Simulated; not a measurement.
Single-point calculation of SiOF

SiOF, multiplicity 2, computed with UKS HSE06 (plane-wave form)-D4/def2-TZVPP.

The geometry is a randomly displaced structure. Figures and captions count atoms from 1; the log counts them from 0 in places.

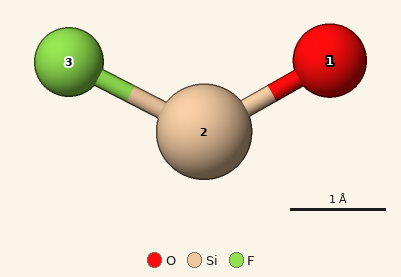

*The structure (ball-and-stick view, seen on its broad side; atoms are numbered from 1 in the order of the input).*

Bond lengths as drawn: F–Si 1.60 Å and O–Si 1.52 Å.

## Input
```yaml
crystal:
  periodic: [false, false, false]
  atoms:
    - {symbol: O, position_ang: [0.259100, 1.327300, 0.312700]}
    - {symbol: Si, position_ang: [0.422500, -0.180400, 0.178200]}
    - {symbol: F, position_ang: [-0.677800, -1.121100, -0.505500]}
basis:
  gaussian: {orbitals: def2-TZVPP}
magnetization: {spin_polarized: true, initial_magnetization: 1}
hamiltonian: {xc: hse06, dispersion: d4}
output: {forces: true}
```

Run on 4 CPU threads, shared host.

## Log
```
Functional definition: HSE06
  name "HSE06"
  cite "Heyd, Scuseria & Ernzerhof, J. Chem. Phys. 118, 8207 (2003) doi:10.1063/1.1564060"
  cite "Krukau, Vydrov, Izmaylov & Scuseria, J. Chem. Phys. 125, 224106 (2006) doi:10.1063/1.2404663"
  cite "Heyd & Scuseria, J. Chem. Phys. 120, 7274 (2004) doi:10.1063/1.1668634"
  cite "Ernzerhof & Perdew, J. Chem. Phys. 109, 3313 (1998) doi:10.1063/1.476928"
  cite "Perdew, Burke & Ernzerhof, Phys. Rev. Lett. 77, 3865 (1996) doi:10.1103/PhysRevLett.77.3865"
  parent pbe
  parameter a = 0.25
  parameter omega = 0.11/bohr
  # The whole range is PBE's own exchange, as in plane waves. The composition of these papers is wPBEh.
  exchange = pbe_x - a*pbe_x_sr(omega) + a*exact_x_sr(omega)
  correlation = pbe_c
598 factors; their error is unknown
40 factors; integrals over basis functions are off by at most 2.7e-6 eV
mean field evaluation 1: about -12626.7489 eV, gradient 5.0e1 eV
mean field evaluation 2: about -12529.3897 eV, gradient 1.4e2 eV
mean field evaluation 4: about -12635.0744 eV, gradient 1.6e1 eV
mean field evaluation 8: about -12635.8159 eV, gradient 7.6e-2 eV
mean field evaluation 16: about -12635.8498 eV, gradient 2.5e-4 eV
mean field -12635.84980636 eV, -464.3589154972 hartree, gradient 5.7e-5 eV, S^2 0.756239; 0 other end points of the search recorded, 0 dependent functions left out
the calculation of the forces begins
reference -12635.84983516 eV, -464.3589165555 hartree; 16, 15 occupied and 88, 89 virtual orbitals, 598 factors
Total energy: -12635.88160248 eV, -464.3600839829 hartree
Atom 0 at     0.259100     1.327300     0.312700 Å, force     0.160864    -0.060772     0.071545 eV/Å
Atom 1 at     0.422500    -0.180400     0.178200 Å, force    -0.554174    -0.064082    -0.285649 eV/Å
Atom 2 at    -0.677800    -1.121100    -0.505500 Å, force     0.393310     0.124854     0.214104 eV/Å
Dipole moment:     0.208240    -0.528410     0.028178 e Å
```

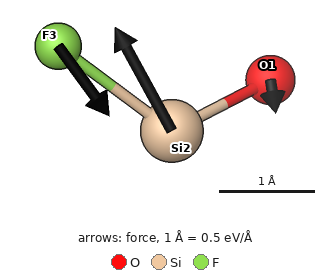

*Forces on the atoms as black arrows (ball-and-stick view, seen at a tilt; atoms are numbered from 1 in the order of the input).*

The largest act on Si2 (0.63 eV/Å); F3 (0.46 eV/Å). The geometry is not a stationary point of this energy.

## Summary

| quantity | value |
| --- | --- |
| outcome | converged |
| total energy | −12635.8816 eV |
| mean-field energy | −12635.8498 eV |
| dispersion energy | −0.0318 eV |
| ⟨S²⟩ | 0.756 |
| SCF solution under orbital rotations | stable |
| largest force (length of the vector) | 0.627 eV/Å |
| dipole moment | 2.73 D |
| wall time | 0.6 s (CPU time 1.8 s) |
| peak memory | 0.19 GiB |
